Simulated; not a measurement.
## Geometry relaxation, with input and output: CH$_{5}$ClOSi

- system: CH$_{5}$ClOSi
- method: RKS PBE0-D4/def2-TZVP

Figures and captions count atoms from 1; the log counts them from 0 in places.

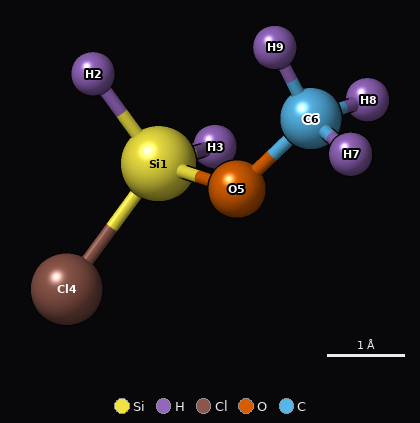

Fig. 1: The starting structure (ball-and-stick view, seen at a tilt; atoms are numbered from 1 in the order of the input). Bond lengths as drawn: Cl–Si 2.04 Å, C–H 1.09 to 1.10 Å, C–O 1.41 Å, H–Si 1.48 Å and O–Si 1.63 Å.

Input file:
```yaml
crystal:
  periodic: [false, false, false]
  atoms:
    - {symbol: Si, position_ang: [-1.399279, -0.532854, -0.618885]}
    - {symbol: H, position_ang: [-1.650327, -1.905480, -0.116232]}
    - {symbol: H, position_ang: [-2.511609, 0.372009, -0.240834]}
    - {symbol: Cl, position_ang: [-1.278892, -0.596521, -2.652860]}
    - {symbol: O, position_ang: [0.032545, 0.034153, -0.080718]}
    - {symbol: C, position_ang: [0.345030, 0.181085, 1.288239]}
    - {symbol: H, position_ang: [1.371464, 0.542082, 1.360989]}
    - {symbol: H, position_ang: [-0.315561, 0.907848, 1.773040]}
    - {symbol: H, position_ang: [0.272644, -0.773447, 1.820763]}
basis:
  gaussian: {orbitals: def2-TZVP}
hamiltonian: {xc: pbe0, dispersion: d4}
relax: {f_tol: 0.005, max_steps: 200}
```

Machine: 4 threads of Arm Neoverse V1, 23 GiB of memory available, shared host.

Launched with:
```bash
dft run in.yaml --threads 4 --pin off --events-out ev --progress --plain --max-ram 9574MiB
```

Log:
```
Functional definition: PBE0
  name "PBE0"
  cite "Adamo & Barone, J. Chem. Phys. 110, 6158 (1999) doi:10.1063/1.478522"
  cite "Perdew, Burke & Ernzerhof, Phys. Rev. Lett. 77, 3865 (1996) doi:10.1103/PhysRevLett.77.3865"
  parent pbe
  parameter a = 0.25
  parameter kappa = 0.804
  parameter beta = 0.06672455060314922
  exchange = (1 - a)*pbe_x(kappa = kappa, mu = beta*pi^2/3) + a*exact_x
  correlation = pbe_c(beta = beta)
1087 factors; their error is unknown
mean field evaluation 1: about -23554.3141 eV, gradient 4.9e1 eV
mean field evaluation 2: about -23548.2855 eV, gradient 7.5e1 eV
mean field evaluation 4: about -23558.8297 eV, gradient 3.1e0 eV
mean field evaluation 8: about -23558.8474 eV, gradient 2.9e-2 eV
mean field evaluation 16: about -23558.9169 eV, gradient 1.7e-5 eV
mean field -23558.91685520 eV, -865.7742256211 hartree, gradient 1.7e-5 eV, S^2 0.000000; 0 other end points of the search recorded, 0 dependent functions left out
the calculation of the forces begins
reference -23558.91688609 eV, -865.7742267565 hartree; 25, 25 occupied and 141, 141 virtual orbitals, 1087 factors
relax step   1: F+E_penalty+E_count = -23559.06395640 eV  Δ(F+E_penalty+E_count) = +0.000e0 eV  max|allowed force component| = 5.072e-2 eV/Å  Δτ_max = 0.0000 Å  (27 SCF iters, accepted)
these checks for a lower state are left out or cut short: starts, cluster_reference, orbital_swaps, neighbouring_geometries, increment
1087 factors; their error is unknown
mean field -23558.91694696 eV, -865.7742289934 hartree, gradient 1.3e-5 eV, S^2 0.000000; 0 other end points of the search recorded, 0 dependent functions left out
the calculation of the forces begins
reference -23558.91697786 eV, -865.7742301288 hartree; 25, 25 occupied and 141, 141 virtual orbitals, 1087 factors
relax step   2: F+E_penalty+E_count = -23559.06401981 eV  Δ(F+E_penalty+E_count) = -6.341e-5 eV  max|allowed force component| = 1.942e-2 eV/Å  Δτ_max = 0.0030 Å  (32 SCF iters, accepted)
these checks for a lower state are left out or cut short: starts, cluster_reference, orbital_swaps, neighbouring_geometries, increment
1087 factors; their error is unknown
mean field -23558.91694880 eV, -865.7742290610 hartree, gradient 2.1e-5 eV, S^2 0.000000; 0 other end points of the search recorded, 0 dependent functions left out
the calculation of the forces begins
reference -23558.91697969 eV, -865.7742301963 hartree; 25, 25 occupied and 141, 141 virtual orbitals, 1087 factors
relax step   3: F+E_penalty+E_count = -23559.06403323 eV  Δ(F+E_penalty+E_count) = -1.343e-5 eV  max|allowed force component| = 2.293e-3 eV/Å  Δτ_max = 0.0009 Å  (22 SCF iters, accepted)
1087 factors; their error is unknown
mean field evaluation 32: about -23558.9169 eV, gradient 2.1e-5 eV
```

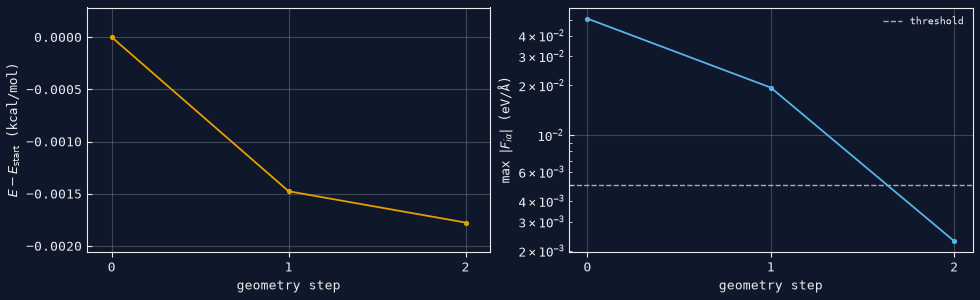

Fig. 2: Progress of the relaxation, step by step (the first geometry is step 0 here and step 1 in the log). The energy falls by next to nothing (0.0 kcal/mol) in 2 geometry steps. The largest force component goes from 0.051 to 0.0023 eV/Å. No atom moves by more than 0.005 Å after the best rigid fit.

```
mean field -23558.91694880 eV, -865.7742290610 hartree, gradient 2.1e-5 eV, S^2 0.000000; 1 other end points of the search recorded, 0 dependent functions left out
the calculation of the forces begins
reference -23558.91697969 eV, -865.7742301963 hartree; 25, 25 occupied and 141, 141 virtual orbitals, 1087 factors
Total energy: -23559.06406413 eV, -865.7796354494 hartree
Atom 0 at    -1.397087    -0.532321    -0.618640 Å, force    -0.000334    -0.000763     0.000092 eV/Å
Atom 1 at    -1.650507    -1.904911    -0.116452 Å, force     0.000327     0.000145     0.000691 eV/Å
Atom 2 at    -2.510755     0.371737    -0.241720 Å, force     0.000675     0.000526     0.000586 eV/Å
Atom 3 at    -1.282084    -0.597172    -2.653494 Å, force    -0.000059     0.000401     0.000322 eV/Å
Atom 4 at     0.033957     0.034113    -0.080962 Å, force     0.001661    -0.000010    -0.000204 eV/Å
Atom 5 at     0.345054     0.181058     1.287957 Å, force    -0.001533    -0.000262    -0.002293 eV/Å
Atom 6 at     1.371115     0.542558     1.362546 Å, force    -0.000161     0.000227     0.000602 eV/Å
Atom 7 at    -0.316270     0.907223     1.773181 Å, force    -0.000541     0.000125     0.000203 eV/Å
Atom 8 at     0.272592    -0.773411     1.821085 Å, force    -0.000035    -0.000389     0.000000 eV/Å
Dipole moment:    -0.001564     0.016978     0.496902 e Å
```

Trajectory as extended XYZ (Å, eV, eV/Å), 3 frames, from step=1 to step=3:
```
9
Properties=species:S:1:pos:R:3:forces:R:3 step=1 energy=-23559.06396
Si   -1.3993   -0.5329   -0.6189    0.0507   0.0158   0.0241
H    -1.6503   -1.9055   -0.1162   -0.0076  -0.0028  -0.0009
H    -2.5116    0.3720   -0.2408   -0.0072  -0.0017  -0.0036
Cl   -1.2789   -0.5965   -2.6529   -0.0086  -0.0012  -0.0095
O     0.0325    0.0342   -0.0807   -0.0200  -0.0085  -0.0011
C     0.3450    0.1811    1.2882   -0.0016   0.0001  -0.0308
H     1.3715    0.5421    1.3610   -0.0025  -0.0004   0.0049
H    -0.3156    0.9078    1.7730   -0.0025   0.0023   0.0088
H     0.2726   -0.7734    1.8208   -0.0007  -0.0037   0.0082
9
Properties=species:S:1:pos:R:3:forces:R:3 step=2 energy=-23559.06402
Si   -1.3976   -0.5327   -0.6189    0.0194   0.0103   0.0110
H    -1.6509   -1.9052   -0.1165    0.0004  -0.0012  -0.0004
H    -2.5113    0.3713   -0.2424   -0.0006   0.0007   0.0010
Cl   -1.2818   -0.5967   -2.6537    0.0001  -0.0011  -0.0008
O     0.0337    0.0343   -0.0806   -0.0147  -0.0072  -0.0051
C     0.3453    0.1812    1.2884   -0.0016  -0.0008  -0.0131
H     1.3715    0.5424    1.3623   -0.0008   0.0001   0.0020
H    -0.3157    0.9076    1.7735   -0.0017   0.0009   0.0027
H     0.2728   -0.7733    1.8213   -0.0005  -0.0017   0.0027
9
Properties=species:S:1:pos:R:3:forces:R:3 step=3 energy=-23559.06403
Si   -1.3971   -0.5323   -0.6186   -0.0003  -0.0008   0.0001
H    -1.6505   -1.9049   -0.1165    0.0003   0.0001   0.0007
H    -2.5108    0.3717   -0.2417    0.0007   0.0005   0.0006
Cl   -1.2821   -0.5972   -2.6535   -0.0001   0.0004   0.0003
O     0.0340    0.0341   -0.0810    0.0017   0.0000  -0.0002
C     0.3451    0.1811    1.2880   -0.0015  -0.0003  -0.0023
H     1.3711    0.5426    1.3625   -0.0002   0.0002   0.0006
H    -0.3163    0.9072    1.7732   -0.0005   0.0001   0.0002
H     0.2726   -0.7734    1.8211    0.0000  -0.0004   0.0000
```

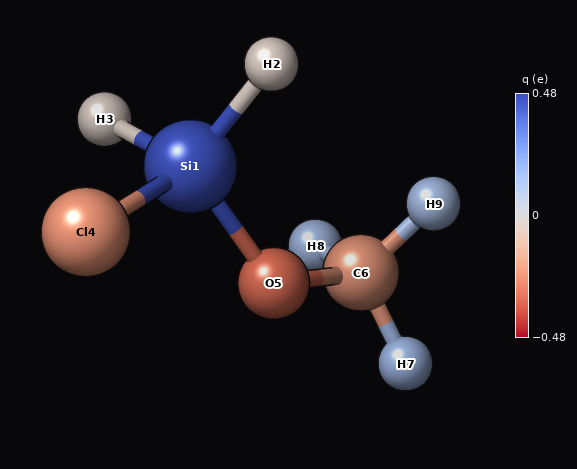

Fig. 3: Mulliken charges, as the colour of each atom (ball-and-stick view, seen at a tilt; atoms are numbered from 1 in the order of the input). By element: Si +0.45, H −0.03 to +0.14, Cl −0.23, O −0.32 and C −0.22 e.

Summary:

| quantity | value |
| --- | --- |
| outcome | converged |
| total energy | −23559.0641 eV |
| mean-field energy | −23558.9170 eV |
| dispersion energy | −0.1471 eV |
| SCF solution under orbital rotations | stable |
| largest force (length of the vector) at the end | 0.003 eV/Å |
| dipole moment | 2.39 D |
| wall time | 8 s (CPU time 29 s) |
| peak memory | 0.5 GiB |
